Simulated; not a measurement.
# Ca: crystal structure

Ca in the cubic space group Im3̄m; a = 4.323 Å. This is the relaxed structure, by PBEsol.

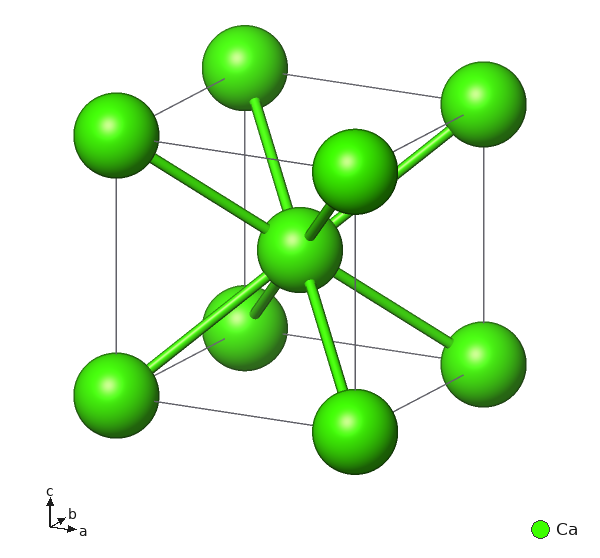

The picture shows more atoms than one cell owns: a corner is shared by eight cells, an edge by four and a face by two. That gives:

```
element        place  drawn  share of each  atoms
     Ca  at a corner      8            1/8      1
     Ca       inside      1              1      1
```

So the cell holds 2 Ca.

Its volume is 80.78 Å³ and the atoms in it weigh 80.16 u, so the density is 80.16 × 1.6605 / 80.78 = 1.65 g/cm³.

This is not the usual form of Ca, which has the space group Fm3̄m.

Measured cost: 2.6 s on 4 threads of Arm Neoverse V2, shared host (cell relaxation, PBEsol, Ca, 1 atom, k-mesh 12×12×12, cutoff 420 eV).
